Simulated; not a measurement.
## Where Na_i (void) puts its levels in the gap of CdS (F-43m)

Wanted: the transition levels of a interstitial in CdS (F-43m), from a cell of 54 host atoms with 1 Na put in.

Calculated with an electronic-structure code; place-levels on r2SCAN runs: charge-transition levels and formation energies with image-charge correction and potential alignment at the atomic sites; PAW set soft_1.

## 1. The structure

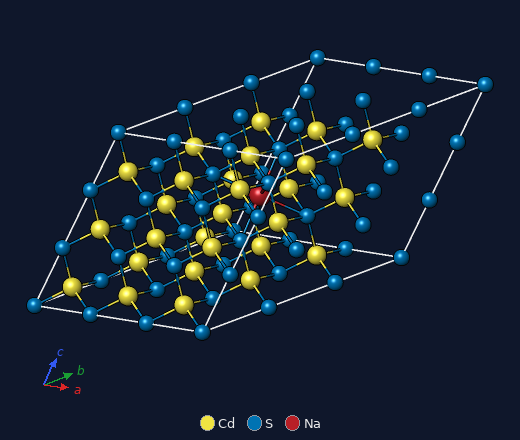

Start, viewed from a free direction; cadmium yellow, sulfur blue, sodium red. Bonds to atoms that aren't drawn are left out. Some periodic images of atoms are drawn too.

The cell holds 55 atoms: 27 Cd, 27 S and 1 Na. Cell: a = 12.471 Å, b = 12.471 Å, c = 12.471 Å, α = 60.0°, β = 60.0°, γ = 60.0°. It derives from CdS (space group F-43m). Nearest the centre at fractional (0.083, 0.750, 0.750): Na55 at 0.00 Å, Cd17 at 2.55 Å, Cd13 at 2.55 Å, Cd5 at 2.55 Å, Cd35 at 2.55 Å, S52 at 2.94 Å, S48 at 2.94 Å, S54 at 2.94 Å.

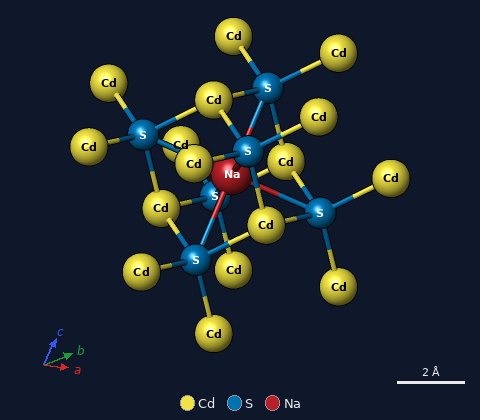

The atoms within 5 Å of the centre.

As a file:

```xyz
55
Lattice="0.0000 8.8180 8.8180 8.8180 0.0000 8.8180 8.8180 8.8180 0.0000" Properties=species:S:1:pos:R:3 pbc="T T T"
Cd    0.0000    0.0000    0.0000
S     4.4090    4.4090    4.4090
Cd    2.9393    2.9393    0.0000
S     7.3484    7.3484    4.4090
Cd    5.8787    5.8787    0.0000
S    10.2877   10.2877    4.4090
Cd    2.9393    0.0000    2.9393
S     7.3484    4.4090    7.3484
Cd    5.8787    2.9393    2.9393
S    10.2877    7.3484    7.3484
Cd    8.8180    5.8787    2.9393
S    13.2270   10.2877    7.3484
Cd    5.8787    0.0000    5.8787
S    10.2877    4.4090   10.2877
Cd    8.8180    2.9393    5.8787
S    13.2270    7.3484   10.2877
Cd   11.7574    5.8787    5.8787
S    16.1664   10.2877   10.2877
Cd    0.0000    2.9393    2.9393
S     4.4090    7.3484    7.3484
Cd    2.9393    5.8787    2.9393
S     7.3484   10.2877    7.3484
Cd    5.8787    8.8180    2.9393
S    10.2877   13.2270    7.3484
Cd    2.9393    2.9393    5.8787
S     7.3484    7.3484   10.2877
Cd    5.8787    5.8787    5.8787
S    10.2877   10.2877   10.2877
Cd    8.8180    8.8180    5.8787
S    13.2270   13.2270   10.2877
Cd    5.8787    2.9393    8.8180
S    10.2877    7.3484   13.2270
Cd    8.8180    5.8787    8.8180
S    13.2270   10.2877   13.2270
Cd   11.7574    8.8180    8.8180
S    16.1664   13.2270   13.2270
Cd    0.0000    5.8787    5.8787
S     4.4090   10.2877   10.2877
Cd    2.9393    8.8180    5.8787
S     7.3484   13.2270   10.2877
Cd    5.8787   11.7574    5.8787
S    10.2877   16.1664   10.2877
Cd    2.9393    5.8787    8.8180
S     7.3484   10.2877   13.2270
Cd    5.8787    8.8180    8.8180
S    10.2877   13.2270   13.2270
Cd    8.8180   11.7574    8.8180
S    13.2270   16.1664   13.2270
Cd    5.8787    5.8787   11.7574
S    10.2877   10.2877   16.1664
Cd    8.8180    8.8180   11.7574
S    13.2270   13.2270   16.1664
Cd   11.7574   11.7574   11.7574
S    16.1664   16.1664   16.1664
Na   13.2270    7.3484    7.3484
```

Screening for the image-charge correction: ε∞ = 6.49, ε0 = 10.34, computed on the host (DFPT, PBEsol, on the r2SCAN cell), and a cell off the functional's own equilibrium shifts the ionic part.

The cell's shortest repeat is 12.5 Å.

## 2. What was run first

Levels follow from differences of total energies between charge states, each relaxed by itself.

Random displacements of about 0.05 Å break the site symmetry at the start, so that the relaxation can reach a distorted minimum if there is one. Forces are taken at one point at (¼, ¼, ¼). The cell holds 1 electron fewer than the neutral one, with a uniform background that keeps it neutral on the whole.

The sampling was tested on the host first: at the k-points planned (1x1x1 shifted 0.25 0.25 0.25) its energy lies 0.033 eV an atom from the dense-mesh value, so the final energies take a denser sampling.

One of the inputs; charge, spin and start change from state to state.

qp1.relax/input.yaml reads:

```yaml
crystal:
  lattice:
    - [0.0, 2.93934313, 2.93934313]
    - [2.93934313, 0.0, 2.93934313]
    - [2.93934313, 2.93934313, 0.0]
  atoms:
    - { symbol: Cd, position: [0.0, 0.0, 0.0] }
    - { symbol: S, position: [0.75, 0.75, 0.75] }
  supercell: [3, 3, 3]
  defects: [{ interstitial: { symbol: Na, position: [0.083333, 0.75, 0.75] } }]
total_charge: 1
basis:
  ecutwfc: 500
  xc_grid: 2
hamiltonian:
  xc: r2scan
  pseudopotentials: { kind: paw, paw: { folder: soft_1 } }
kpoints:
  mp_grid: { grid: [1, 1, 1], shift: [0.25, 0.25, 0.25] }
scf:
  occupations: { method: fixed }
  max_iter: 100
output:
  forces: true
  charged_corrections: { epsilon: 6.49, static_epsilon: 10.34 }
relax:
  f_tol: 0.02
  max_steps: 80
  random_displacement: { amplitude: 0.05, seed: 4785 }
checkpoint:
  write: "../qp1.relax.run"
  compress: false
  write_wavefunctions: true
  write_every: 100000
```

Run with:

```bash
$ dft run input.yaml --threads 4 --pin off --max-ram 15073MiB --backend cpu --events-out ev --progress --plain --runs-dir out
```

The relaxed structure is kept and the sampling changed to a 2×2×2 shifted mesh.

The run of this state that the levels use, under r2SCAN:

qp1.point/input.yaml reads:

```yaml
crystal:
  checkpoint: "../qp1.relax.run"
  host: checkpoint
total_charge: 1
basis:
  ecutwfc: 500
  xc_grid: 2
hamiltonian:
  xc: r2scan
  pseudopotentials: { kind: paw, paw: { folder: soft_1 } }
kpoints:
  mp_grid: { grid: [2, 2, 2], shift: [0.5, 0.5, 0.5] }
scf:
  occupations: { method: fermi_dirac, width: 0.01 }
  max_iter: 100
output:
  forces: true
  eigenvalues: true
  charged_corrections:
    epsilon: 6.49
    static_epsilon: 10.34
    defect_position: [0.083333, 0.75, 0.75]
  eigenstates: { localisation: true }
  populations: true
  band_densities: [{ bands: [v1, v1] }, { bands: [c1, c1] }]
  write_density: true
  write_potential: true
  volumetric_format: npy
checkpoint:
  read: "../qp1.relax.run"
  write: "../qp1.point.run"
  compress: false
  write_wavefunctions: false
  write_every: 100000
```

Relaxations under r2SCAN at one point at (¼, ¼, ¼); times on 4 threads of Arm Neoverse V1, shared host:

```csv
charge,moment (μB),occupations,outcome,steps,largest displacement against the far atoms (Å),time
0,1,fixed,converged,5,0.28,11 min
+1,0,fixed,converged,6,0.28,5.5 min
```

Single points under r2SCAN at a 2×2×2 shifted mesh; times on 4 threads of Arm Neoverse V1, shared host:

```csv
charge,moment (μB),occupations,outcome,time
0,1,fermi-dirac,converged,14 min
+1,0,fermi-dirac,converged,6 min
```

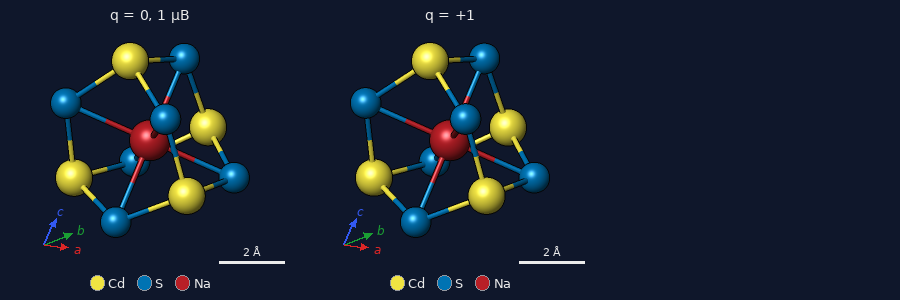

The structures near the centre after relaxation with r2SCAN, by charge.

Distances (Å) from Na55 to the nearest atoms after relaxation with r2SCAN:

```csv
charge,moment (μB),1.,2.,3.,4.,5.,6.
0,1,Cd 2.81,Cd 2.81,Cd 2.81,Cd 2.82,S 2.87,S 2.87
+1,0,Cd 2.81,Cd 2.81,Cd 2.81,Cd 2.82,S 2.87,S 2.87
```

## 3. place-levels, r2SCAN

A charged cell interacts with its images and the background, and its potential has another zero than the host's. place-levels removes the first by a point-charge model, screened by the static dielectric constant since the ions have relaxed around the charge, and the second by comparing potentials at atoms far from the defect.

The host is a run of the defect-free crystal in the same cutoffs, grids and k-points, so that basis and sampling errors cancel in part in the differences. The host is run in a cell of 2 atoms on a matching mesh. Its band edges are searched through the zone by a band path, so the gap is smaller than, or equal to, that on the mesh. Chemical potentials are energies per atom of Na (bcc), run with the same functional and cutoff.

levels.point.yaml reads:

```yaml
host:
  run: host.point.run
states: [q0_M1.point.run, qp1.point.run]
geometry_from:
  q0_M1.point.run: q0_M1.relax.run
  qp1.point.run: qp1.relax.run
  host.point.run: host.relax.run
chemical_potentials:
  Na:
    energy: -1488.616329
    dataset: <sha256 of the dataset>
epsilon: 6.49
static_epsilon: 10.34
vertical:
  - { from: qp1.point.run, to: qp1.point_neutral.run }
```

Run with:

```bash
$ dft place-levels levels.point.yaml -- --threads 4 --pin off --max-ram 15073MiB
```

Numbers of over 12 decimals in the logs are rounded to 6 here.

What it wrote:

```text
[... repeated set-up lines and file paths are left out, and long positions are rounded to six places ...]
(+1/0) 1.553 eV above the valence edge (+2.315 eV without the band-filling correction), in the conduction band
formation energy of charge +1: -1.693 eV with the Fermi level at the valence edge
formation energy of charge 0: -0.140 eV with the Fermi level at the valence edge
vertical +1 to 0: no energy, since no alignment is typed
  the change from vertical[0].from (qp1.point.run) to vertical[0].to (qp1.point_neutral.run): by its potential at epsilon 6.49 it stands at 0.001 0.666 0.668, with an rms radius of about 6.4 Å (3.7 3.7 3.7 Å across the planes of the cell's vectors); [...]
  edges by r2scan, gap 1.537 eV; the host is sampled to repeats of 24.94 Å
  the defect's cells are sampled to repeats of 24.94 Å, like sampling
  charge +1: -249239.7190 eV with its correction of +0.274 eV, at epsilon 10.34, aligned at sites: +0.0927 eV, mean over 24 atomic sites at or beyond 6.24 Å from the defect at [0.0833, 0.7500, 0.7500], with +0.000000 for the charge's moments and without [...]
  charge 0: +0.000 eV for its dipole among its images, +0.000 omitted
  of states[1] (qp1.point.run): it parts from the run at its places by a charge that spreads by about 3.7 Å along one vector (1.8 Å or more is wide), by its potential at epsilon 6.49, taken for that of held ions (one typed too small widens it), where the cell [...]
  of states[0] (q0_M1.point.run): a band-filling correction moves a carrier to the host's band edge, which changes its energy by -0.762 eV; [...]
  of vertical[0].from (qp1.point.run): it parts from the run at its places by a charge that spreads by about 3.7 Å along one vector (1.8 Å or more is wide), by its potential at epsilon 6.49, taken for that of held ions (one typed too small widens it), where [...]
  of vertical[0].to (qp1.point_neutral.run): its moments are held at its close (magnetization.spin_locking), by a field of 0.341 eV a Bohr magneton, and its energy and levels are of the state that this holds: a run that lets them go can end lower; [...]
```

The job ended after 0.22 s (4 threads of Arm Neoverse V1, shared host).

Levels between the charges placed, in eV above the valence top:

```csv
,gap (eV),(+1/0)
r2SCAN,1.54,1.55
```

Corrections by state:

```csv
charge,moment (μB),image terms and alignment (eV),band filling (eV),ε used,"over the lowest of its charge, as the program ranks them, band filling apart (eV)"
+1,0.0,0.274,-,10.34,0.000
0,1.0,0.000,-0.762,-,0.000
```

The charged structures listed were also run neutral, and place-levels reads from each pair, by the potential or the spins, how wide the charge is by which they differ; that can be the carrier of either run.

```csv
charge,rms radius (Å),spread where it is widest against the cell (Å),wide from (Å),reading
+1,6.4,3.69,1.76,wide
```

The neutral runs of these pairs need not share the spin of the lowest neutral state, and very wide values only mean spread over the cell.

From the program's caveats on the states, each cut to its opening words:

- charge +1: it parts from the run at its places by a charge that spreads by about 3.7 Å along one vector (1.8 Å or more is wide), by its potential at epsilon 6.49, taken [...]
- charge +1: its alignment with the host at atomic sites is doubtful: the mean over the far sites moves by -0.0688 eV from their farther parts to their nearer, more than [...]
- charge 0 (1 μB): a band-filling correction moves a carrier to the host's band edge, which changes its energy by -0.762 eV
- charge 0 (1 μB): its alignment with the host at atomic sites is doubtful: the mean over the far sites moves by -0.0765 eV from their farther parts to their nearer, more than [...]
- charge 0 (1 μB): its moments are held at its close (magnetization.spin_locking), by a field of 0.341 eV a Bohr magneton, and its energy and levels are of the state that this [...]
- charge 0 (1 μB): flagged: stability check not made

The host's formation energy from the elements is -0.806 eV per atom; it sets how far the chemical potentials can move.

Limit set by the element alone; other compounds of these elements are not counted. Chemical potentials from the elements' reference states: Cd 0.00 eV, S -1.61 eV, Na 0.00 eV. Formation energies (Cd-rich), with the Fermi level at the valence top and at the conduction bottom (gap 1.54 eV):

```csv
charge,at valence top (eV),at conduction bottom (eV),correction included (eV)
+1,-1.69,-0.16,0.27
0,-0.14,-0.14,-0.76
```

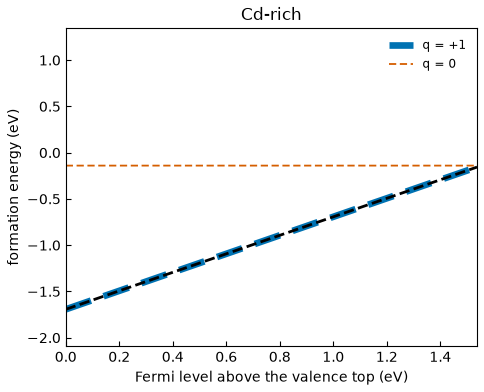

Formation energy against Fermi level; the thick line follows the lowest charge state.

Limit set by the element alone; other compounds of these elements are not counted. Chemical potentials from the elements' reference states: S 0.00 eV, Cd -1.61 eV, Na 0.00 eV. Formation energy by charge state (S-rich; gap 1.54 eV):

```csv
charge,at valence top (eV),at conduction bottom (eV),correction included (eV)
+1,-1.69,-0.16,0.27
0,-0.14,-0.14,-0.76
```

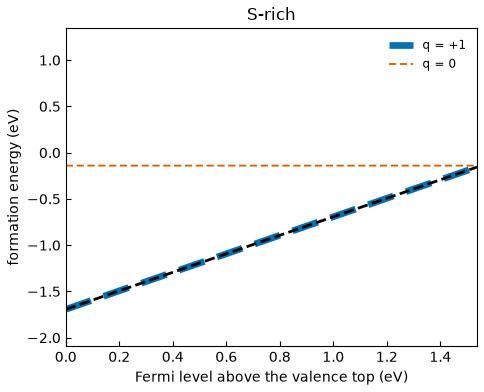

Formation energy against Fermi level; the thick line follows the lowest charge state.

The charge transition levels (eV, zero at the valence-band top of the host):

```csv
,conduction bottom,valence top
Na_i (void),1.54,0.00
```

```csv
,level,energy (eV)
Na_i (void),(+1/0),1.55
```

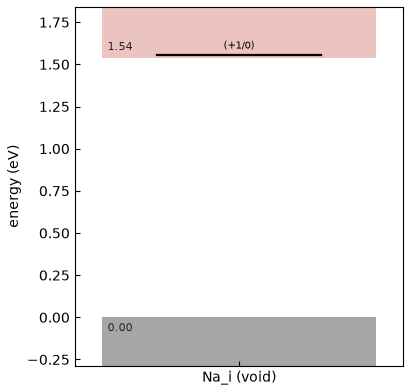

Charge transition levels. Shaded: valence and conduction bands.

## 4. The same at the relaxations' own k-points

The relaxations' own energies give the levels at their sampling, for comparison.

levels.relax_mesh.yaml reads:

```yaml
host:
  run: host.relax.run
states: [q0_M1.relax.run, qp1.relax.run]
chemical_potentials:
  Na:
    energy: -1488.616329
    dataset: <sha256 of the dataset>
```

Run with:

```bash
$ dft place-levels levels.relax_mesh.yaml -- --threads 4 --pin off --max-ram 15073MiB
```

What it wrote:

```text
[...]
formation energy of charge +1: -1.666 eV with the Fermi level at the valence edge
formation energy of charge 0: -0.127 eV with the Fermi level at the valence edge
  edges by r2scan, gap 1.518 eV; the host is sampled to repeats of 12.47 Å
[... the lines on each state left out ...]
```

Elapsed: 0.09 s, on 4 threads.

Levels between neighbouring charges, in eV above the valence top:

```csv
,gap (eV),(+1/0)
"one point at (¼, ¼, ¼)",1.52,1.54
a 2×2×2 shifted mesh,1.54,1.55
```

Going from one point at (¼, ¼, ¼) to a 2×2×2 shifted mesh moves formation energies against the elements by up to 0.03 eV; band-filling terms, which differ between samplings, are in these energies.

## 5. What came out

```json
{
  "gap of the host": "1.54 eV (r2SCAN)",
  "level (plus 1/0)": "1.55 eV above the valence top, past the conduction bottom (2.31 eV above the valence top without the band-filling term)",
  "lowest of the charges placed, just above the valence top (0.02 eV)": "+1",
  "lowest of the charges placed, just below the conduction bottom (0.02 eV)": "+1",
  "lowest formation energy at mid-gap of the charges run, Cd-rich": "-0.92 eV",
  "lowest formation energy at mid-gap of the charges run, S-rich": "-0.92 eV"
}
```

**Reading.** Of the charges placed (0 and +1), +1 is the lowest from 0.02 eV above the valence top to 0.02 eV below the conduction bottom, a gap of 1.54 eV. Charges above +1 and below 0 were not placed, so these runs say nothing of levels that involve them. States placed: +1 at 0 μB; 0 at 1 μB. Other spin states or structures, where not listed, weren't placed. The program finds carriers beyond a band edge of the host and adds a band-filling term at charge 0 (-0.76 eV); steps to such a charge show no bound level, and a defect level inside a band would be read the same way. Na is taken at its element; compounds, which aren't counted here, bound the chemical potentials and would shift these formation energies. The lowest formation energy (Cd-rich and S-rich) is negative across the gap, so the defect would form by itself: these chemical potentials lie beyond what competing compounds allow, or the host is unstable against it. Going from one point at (¼, ¼, ¼) to a 2×2×2 shifted mesh moves formation energies against the elements by up to 0.03 eV; band-filling terms, which differ between samplings, are in these energies. The program doubts the alignment of potentials for at least one state, a sign that the cell is small. Keep in mind: r2SCAN makes the gap too small and tends to spread out bound carriers; spin–orbit coupling, which can matter with heavy atoms, is left out.

[Logs are printed without paths, hosts, clocks, repeated set-up lines and the standing remarks that a program may print on its own settings, such as how far it seeks lower states.]

[Hosts, paths, dates, database ids (printed as entryN), source tags and the programs' standing remarks are cut or masked in the printed files.]

[Where a table of states has a column of steps, it counts the stored structures, which are thinned; the runs took as many ionic steps or more.]

[A defect's name tells the site on which it was built; relaxed atoms can leave that site.]

[For some hosts the program warned that the k-mesh of the response run may be too coarse for force constants and the static dielectric constant; such warnings are not shown here.]
